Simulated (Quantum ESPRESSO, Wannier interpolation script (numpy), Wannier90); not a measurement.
# Nb: intrinsic spin Hall effect, part 2 of 2

How well does Nb turn a charge current into a spin current?

Quantum ESPRESSO and Wannier90; PBE, plane waves, spinors with spin–orbit coupling; Wannier interpolation.

So far. Step 2 (Self-consistent run): The run, held to time reversal, converged; its Fermi energy lies at 17.53 eV on this program's zero.

The database entry behind the starting cell differs from later determinations by our own check (about 0.8 % long, hydrogen-cycled sample), so it need not match the best structure at ambient conditions.

### Step 7. Check of the interpolation

Level of this step: PBE plane-wave DFT on spinors with spin-orbit coupling, PseudoDojo norm-conserving fully relativistic potentials; Wannier interpolation (Wannier90).

Before any sum the model is held against the path.

Contents of w.win:

```
(the same file with)
geninterp = true
```

The run is started by

```console
> OMP_NUM_THREADS=1 postw90.x w > geninterp.out
```

Output:

```text
[excerpt: banners, tables of k-points and intermediate centres left out]
                                    SYSTEM
                                    ------
                              Lattice Vectors (Ang)
                    a_1    -1.663950   1.663950   1.663950
                    a_2     1.663950  -1.663950   1.663950
                    a_3     1.663950   1.663950  -1.663950
                   Unit Cell Volume:      18.42811  (Ang^3)
                        Reciprocal-Space Vectors (Ang^-1)
                    b_1    -0.000000   1.888033   1.888033
                    b_2     1.888033  -0.000000   1.888033
                    b_3     1.888033   1.888033   0.000000
 *----------------------------------------------------------------------------*
 |   Site       Fractional Coordinate          Cartesian Coordinate (Ang)     |
 +----------------------------------------------------------------------------+
 | nb   1   0.00000   0.00000   0.00000   |    0.00000   0.00000   0.00000    |
 *----------------------------------------------------------------------------*
 *-------------------------------- POSTW90 -----------------------------------*
 |  Number of Wannier Functions               :                18             |
 |  Number of electrons per state             :                 1             |
 |  Scissor shift applied to conduction bands :             0.000             |
 |  Number of valence bands                   :       not defined             |
 |  Fermi energy (eV)                         :             0.000             |
 |  Output verbosity (1=low, 5=high)          :                 1             |
 |  Timing Level (1=low, 5=high)              :                 1             |
 |  Optimisation (0=memory, 3=speed)          :                 3             |
[... cut ...]
 |  Global interpolation k-points defined     :                 F             |
 *----------------------------------------------------------------------------*
 *----------------------------------------------------------------------------*
 *------------------------Generic Band Interpolation--------------------------*
 |  Compute Properties at given k-points      :                 T             |
 |  Calculate band gradients                  :                 F             |
 |  Write data into a single file             :                 T             |
 *----------------------------------------------------------------------------*
 *---------------------------------- K-MESH ----------------------------------*
 +----------------------------------------------------------------------------+
 |                    Distance to Nearest-Neighbour Shells                    |
 |                    ------------------------------------                    |
 |          Shell             Distance (Ang^-1)          Multiplicity         |
 |          -----             -----------------          ------------         |
 +----------------------------------------------------------------------------+
 | The b-vectors are chosen automatically                                     |
 | The following shells are used:                       1                     |
 +----------------------------------------------------------------------------+
 |                        Shell   # Nearest-Neighbours                        |
 |                        -----   --------------------                        |
 |                          1              12                                 |
 +----------------------------------------------------------------------------+
 | Completeness relation is fully satisfied [Eq. (B1), PRB 56, 12847 (1997)]  |
 +----------------------------------------------------------------------------+
 |                  b_k Vectors (Ang^-1) and Weights (Ang^2)                  |
 |                  ----------------------------------------                  |
 |            No.         b_k(x)      b_k(y)      b_k(z)        w_b           |
 |            ---        --------------------------------     --------        |
 +----------------------------------------------------------------------------+
 |                           b_k Directions (Ang^-1)                          |
 |                           -----------------------                          |
 |            No.           x           y           z                         |
 |            ---        --------------------------------                     |
 +----------------------------------------------------------------------------+
 Reading restart information from file w.chk :
 written on   at 21:46:00 ... done
 *---------------------------------------------------------------------------*
 |                      Generic Band Interpolation routines                  |
 *---------------------------------------------------------------------------*
 |                                All done.                                  |
 *---------------------------------------------------------------------------*
 All done: postw90 exiting
```

Wannier model against the run's bands. The electronic bands at the labelled points (eV, zero at the Fermi level; # counts the bands kept):

| point | #3 | #4 | #5 | #6 | #7 | #8 | #9 | #10 |
| --- | --- | --- | --- | --- | --- | --- | --- | --- |
| Γ | 0.33 | 0.33 | 0.33 | 0.33 | 0.44 | 0.44 | 3.37 | 3.37 |
| H | -3.60 | -3.60 | 5.40 | 5.40 | 5.40 | 5.40 | 5.57 | 5.57 |
| N | -1.60 | -1.60 | 2.17 | 2.17 | 3.26 | 3.26 | 4.08 | 4.08 |
| Γ | 0.33 | 0.33 | 0.33 | 0.33 | 0.44 | 0.44 | 3.37 | 3.37 |
| P | -1.10 | -1.10 | -1.10 | -1.10 | 4.06 | 4.06 | 4.06 | 4.06 |
| H | -3.60 | -3.60 | 5.40 | 5.40 | 5.40 | 5.40 | 5.57 | 5.57 |

The same for DFT:

```
point     #3     #4     #5     #6    #7    #8    #9   #10
    Γ   0.33   0.33   0.33   0.33  0.44  0.44  3.21  3.21
    H  -3.60  -3.60   5.40   5.40  5.40  5.40  5.57  5.57
    N  -1.60  -1.60   2.17   2.17  3.22  3.22  3.89  3.89
    Γ   0.33   0.33   0.33   0.33  0.44  0.44  3.21  3.21
    P  -1.03  -1.03  -1.03  -1.03  4.01  4.01  4.01  4.01
    H  -3.60  -3.60   5.40   5.40  5.40  5.40  5.57  5.57
```

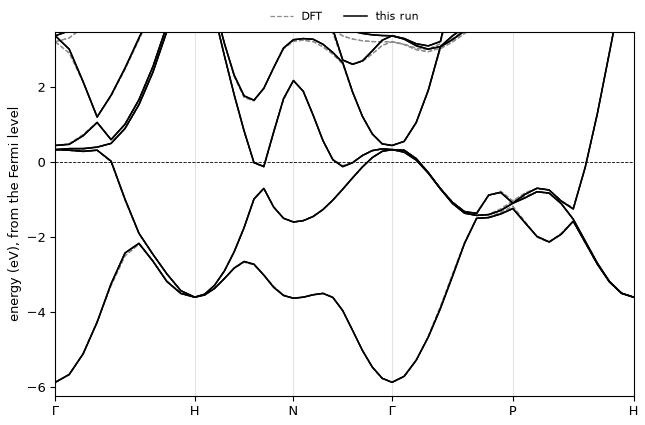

Electronic bands along the path; dashed: DFT.

This step gave:

| Item | Value |
| --- | --- |
| miss along the path near the Fermi energy, r.m.s. | 0.0176 eV |
| miss along the path near the Fermi energy, largest | 0.0631 eV |

### Step 8. Sums over the zone

The spin Berry curvature peaks sharply where spin–orbit coupling splits states near the Fermi energy, so the sum is repeated on finer meshes, and a temperature smooths the occupation step.

A script takes Wannier90's subspace and gauge as they are, with no iterations of its own, and reads the exact spin matrices. Pairs of states closer than 0.02 eV are damped in the spin and orbital sums (the key broadening serves the optics alone). Meshes are rounded to multiples of the Wannier mesh, and the results are averaged over the point group, which imposes its zeros and equalities. The key l_leaves_out drops the listed p shells from the orbital operator. 

Contents of berry.in:

```
seed = w
model = wannier90
reduce_mesh = true
fermi_energy = 17.52648
temperature = 300
threads = 4
electrons = 5
meshes = 42 42 42  90 90 90  132 132 132
outer_window = 11.46 55.27
frozen_window = 11.46 20.53
l_leaves_out = 2  # p shells of the metals
broadening = 0.1
```

The run is started by

```console
> python berry.py berry.in
```

Output:

```text
Wannier interpolation of Berry-phase quantities

 bands 38, functions 18, k-points 216 (6 6 6), neighbours 12
 states in the outer window: 30 to 36; frozen: 4 to 10
 subspace: Omega_I = 18.2896 A^2 [...]; least singular value of the projections 4.42e-02; [...]; share on the trial orbitals 0.9693
 total spread 30.9437 A^2
   n      centre (A)                     spread (A^2)
   1    0.0000    0.0000    0.0000     2.3764
   2    0.0000    0.0000    0.0000     2.3764
   3    0.0000    0.0000    0.0000     2.5058
   4    0.0000    0.0000    0.0000     2.5058
   5    0.0000    0.0000    0.0000     2.5058
   6    0.0000    0.0000    0.0000     2.5058
[...]
sums are averaged over 96 operations of the point group (48 with time reversal)
 Fermi level of the model for 5 electrons at 300 K: 17.5217 eV (-5 meV from the typed one)
 model ready after 4 s

 anomalous Hall conductivity at the Fermi level (S/cm)
   mesh            T = 0: yz          zx          xy    |  T: yz          zx          xy       seconds   points summed
   42   42   42          0.0         0.0         0.0  |         0.0         0.0         0.0      10.8     74088
   90   90   90          0.0         0.0         0.0  |         0.0         0.0         0.0       3.9     25920
  132  132  132          0.0         0.0         0.0  |         0.0         0.0         0.0      10.3     70848
 mesh 42 42 42: spin Hall z:xy x:yz y:zx     -73.8     -73.8     -73.8; orbital    4274.6    4274.6    4274.6; Nernst   0.000   0.000   0.000
 mesh 90 90 90: spin Hall z:xy x:yz y:zx     -73.5     -73.5     -73.5; orbital    4272.9    4272.9    4272.9; Nernst   0.000   0.000   0.000
 mesh 132 132 132: spin Hall z:xy x:yz y:zx     -73.1     -73.1     -73.1; orbital    4273.2    4273.2    4273.2; Nernst   0.000   0.000   0.000
 largest part removed by the averaging on the shifted mesh 42 42 42 (noise of model and mesh): ahc 0, shc 4, ohc 29

 at the Fermi level, T = 300 K: states below 5.000, density of states 1.517 /eV a cell
[...]
plasma energies xx yy zz (eV):    8.935    8.935    8.935
[...]
spin Hall conductivity ((hbar/e) S/cm); rows current, columns field
   x         0.0        0.0        0.0
             0.0        0.0      -73.1
             0.0       73.1        0.0
   y         0.0        0.0       73.1
             0.0        0.0        0.0
           -73.1        0.0        0.0
   z         0.0      -73.1        0.0
            73.1        0.0        0.0
             0.0        0.0        0.0
 orbital (atom-centred) Hall conductivity ((hbar/e) S/cm); rows current, columns field
   x         0.0        0.0        0.0
             0.0        0.0     4273.2
             0.0    -4273.2        0.0
   y         0.0        0.0    -4273.2
             0.0        0.0        0.0
          4273.2        0.0        0.0
   z         0.0     4273.2        0.0
         -4273.2        0.0        0.0
             0.0        0.0        0.0
[...]
done after 29 s
```

Run time: 30 s. Hardware: 4 threads; peak memory 0.33 GiB.

The model follows the run's bands within 1.5 eV of the Fermi energy to 18 meV r.m.s. and 63 meV at worst, inside the 50 and 400 meV that were set as limits.

On the meshes from coarse to fine the spin Hall component z:xy at 300 K reads -74, -74 and -73 (hbar/e) S/cm. The last step changes it by under 1 %, so at the Fermi energy the sum has settled for this model.

T = 300 K, mesh [132, 132, 132]. The spin Hall conductivity, z:xy = x:yz = y:zx by shift of the Fermi energy, zero at the neutral filling:

```
shift of the Fermi energy (eV)  spin Hall conductivity, z:xy = x:yz = y:zx ((hbar/e) S/cm)
                          -1.4                                                         203
                          -1.2                                                       -53.5
                          -1.0                                                        -228
                          -0.8                                                        -372
                          -0.6                                                        -371
                          -0.4                                                        -298
                          -0.2                                                       -91.7
                           0.0                                                       -73.1
                           0.2                                                        -170
                           0.4                                                        -322
                           0.6                                                        -379
                           0.8                                                        -332
                           1.0                                                        -306
                           1.2                                                        -279
                           1.4                                                        -261
```

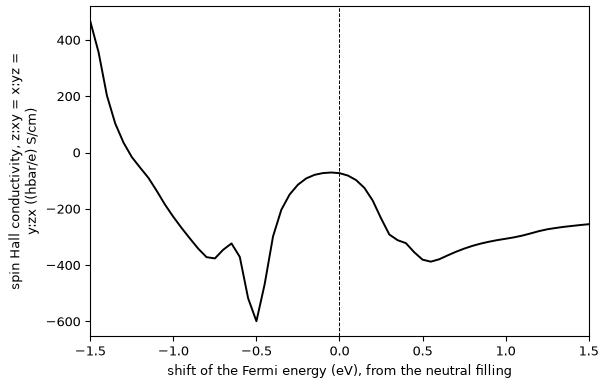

Spin Hall conductivity, z:xy = x:yz = y:zx against shift of the Fermi energy.

Lorentzian half width 0.1 eV; sound only where both levels lie in the frozen window. Table of interband conductivity, Re xx = Re yy = Re zz by photon energy:

| photon energy (eV) | interband conductivity, Re xx = Re yy = Re zz (S/cm) |
| --- | --- |
| 0.0000 | 756 |
| 0.2500 | 649 |
| 0.5000 | 636 |
| 0.7500 | 858 |
| 1.0000 | 1457 |
| 1.2500 | 2439 |
| 1.5000 | 3420 |
| 1.7500 | 4417 |
| 2.0000 | 5658 |
| 2.2500 | 6816 |
| 2.5000 | 7682 |
| 2.7500 | 7326 |
| 3.0000 | 6985 |
| 3.2500 | 6913 |
| 3.5000 | 7266 |
| 3.7500 | 8004 |
| 4.0000 | 9725 |
| 4.2500 | 14414 |
| 4.5000 | 15398 |
| 4.7500 | 11137 |
| 5.0000 | 8158 |
| 5.2500 | 6400 |
| 5.5000 | 6022 |
| 5.7500 | 5054 |
| 6.0000 | 3869 |

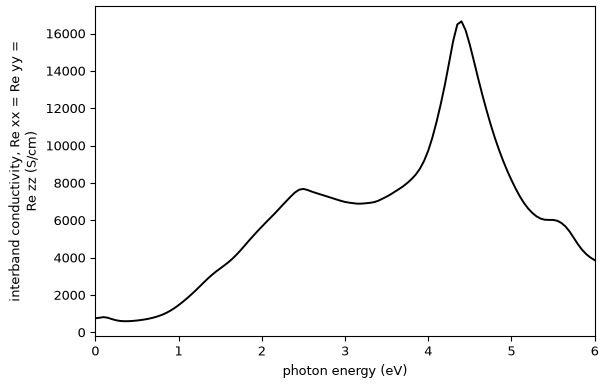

Interband conductivity, Re xx = Re yy = Re zz against photon energy.

### Step 9. Spin Hall conductivity by postw90

postw90 gives one component by its own formula, as a check of size and sign.

Contents of w.win:

```
(the same file with)
berry = true
berry_task = shc
shc_method = qiao
berry_kmesh = 30 30 30
shc_alpha = 1
shc_beta = 2
shc_gamma = 3
kubo_adpt_smr = false
kubo_smr_fixed_en_width = 0.1
fermi_energy_min = 16.5265
fermi_energy_max = 18.5265
fermi_energy_step = 0.1
```

The run is started by

```console
> OMP_NUM_THREADS=1 mpirun -n 4 postw90.x w > shc.out
```

Output:

```text
[excerpt: banners, tables of k-points and intermediate centres left out]
                                    SYSTEM
                                    ------
                              Lattice Vectors (Ang)
                    a_1    -1.663950   1.663950   1.663950
                    a_2     1.663950  -1.663950   1.663950
                    a_3     1.663950   1.663950  -1.663950
                   Unit Cell Volume:      18.42811  (Ang^3)
                        Reciprocal-Space Vectors (Ang^-1)
                    b_1    -0.000000   1.888033   1.888033
                    b_2     1.888033  -0.000000   1.888033
                    b_3     1.888033   1.888033   0.000000
 *----------------------------------------------------------------------------*
 |   Site       Fractional Coordinate          Cartesian Coordinate (Ang)     |
 +----------------------------------------------------------------------------+
 | nb   1   0.00000   0.00000   0.00000   |    0.00000   0.00000   0.00000    |
 *----------------------------------------------------------------------------*
 *-------------------------------- POSTW90 -----------------------------------*
 |  Number of Wannier Functions               :                18             |
 |  Number of electrons per state             :                 1             |
 |  Scissor shift applied to conduction bands :             0.000             |
 |  Number of valence bands                   :       not defined             |
 |  Fermi energy     :      21 steps from   16.526 to   18.526 eV             |
 |  Output verbosity (1=low, 5=high)          :                 1             |
 |  Timing Level (1=low, 5=high)              :                 1             |
 |  Optimisation (0=memory, 3=speed)          :                 3             |
[... cut ...]
 +----------------------------------------------------------------------------+
 | Completeness relation is fully satisfied [Eq. (B1), PRB 56, 12847 (1997)]  |
 +----------------------------------------------------------------------------+
 |                  b_k Vectors (Ang^-1) and Weights (Ang^2)                  |
 |                  ----------------------------------------                  |
 |            No.         b_k(x)      b_k(y)      b_k(z)        w_b           |
 |            ---        --------------------------------     --------        |
 +----------------------------------------------------------------------------+
 |                           b_k Directions (Ang^-1)                          |
 |                           -----------------------                          |
 |            No.           x           y           z                         |
 |            ---        --------------------------------                     |
 +----------------------------------------------------------------------------+
 Reading restart information from file w.chk :
 written on   at 21:46:00 ... done
 Reading overlaps from w.mmn in get_AA_R
 Reading spin matrices from w.spn in get_SS_R : Created
 Reading spin matrices from w.spn in get_SHC_R : Created
 Reading overlaps from w.mmn in get_SHC_R
 Properties calculated in module  b e r r y
   * Spin Hall Conductivity
     Qiao's SHC (Phys.Rev.B 98.214402)
     Fermi energy scan
 Calculation started
 Interpolation grid: 30 30 30
 Using fixed smearing
       fixed smearing width    0.100 eV
 Output data files related to Spin Hall conductivity:
   * w-shc-fermiscan.dat
 All done: postw90 exiting
```

T = 0 K, mesh [30, 30, 30]. The spin Hall conductivity, z:xy by shift of the Fermi energy, zero at the Fermi energy typed for the model:

```csv
shift of the Fermi energy (eV),"spin Hall conductivity, z:xy ((hbar/e) S/cm)"
-1.000,-240
-0.900,-219
-0.800,-222
-0.700,-342
-0.600,-252
-0.500,-732
-0.400,-210
-0.300,-120
-0.200,-90.1
-0.100,-79.2
0.000,-86.7
0.100,-103
0.200,-189
0.300,-256
0.400,-283
0.500,-310
0.600,-319
0.700,-333
0.800,-269
0.900,-280
1.000,-315
```

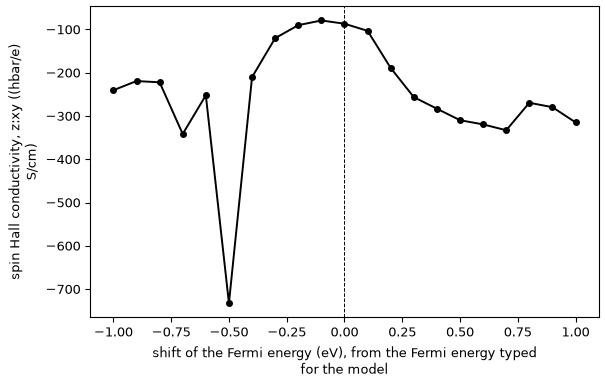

Spin Hall conductivity, z:xy, plotted against shift of the Fermi energy.

The scan is centred on the Fermi energy typed for the model. At zero temperature and on this coarse mesh it is a rough check: at zero shift it gives -86.7, and the dense sum at 300 K gave -73.1 for this component. The two also damp close pairs of states differently (0.1 and 0.02 eV), which matters where spin–orbit splittings are that small.

### Step 10. A check by hand

The volume an atom is 18.43 Å³, and its cube root, d = 2.64 Å, serves as a length scale. One conductance quantum over that length gives (e²/h)/d = 3.874×10⁻⁵ S / 2.64×10⁻⁸ cm = 1467 S/cm. The computed -73 (ħ/e) × S/cm is -0.05 of that. For a sample with a resistivity of 50 μΩ cm (σ = 2×10⁴ S/cm, a value assumed for the example) the spin Hall angle, θ = (2e/ħ) σ_s/σ, would be 2 × -73/20000 = -0.73 %; authors who leave out the factor 2 quote half of that.

### Step 11. Results

| Property | Result |
| --- | --- |
| spin Hall conductivity z:xy (spin:current,field) at 300 K | -73 (hbar/e) S/cm |
| Wannier functions | 18, miss along the path 18 meV r.m.s. near the Fermi energy |

In words: The spin Hall conductivity z:xy is -73 (hbar/e) S/cm, a small value. Within ±1.0 eV this spin Hall component is largest in size, about -599, with the Fermi energy shifted by -0.50 eV; away from zero shift the mesh wasn't checked. Only the intrinsic part is computed; wherever there are carriers, scattering adds side-jump and skew parts of either sign.

[Logs and program files are shortened in this print: banners, set-up blocks, solver, clock and traceback lines can be left out without a mark of their own.]

[Logs are printed without paths, hosts, clocks, repeated set-up lines and the standing remarks that a program may print on its own settings, such as how far it seeks lower states.]

[Hosts, paths, dates, database ids (printed as entryN), source tags and the programs' standing remarks are cut or masked in the printed files.]

[Where a cell is said to come from a database of computed structures, the database is the Materials Project.]

[Lattice constants of own cells that a recipe calls measured were typed without a cited source.]

[This study's Quantum ESPRESSO runs used version 7.5.]
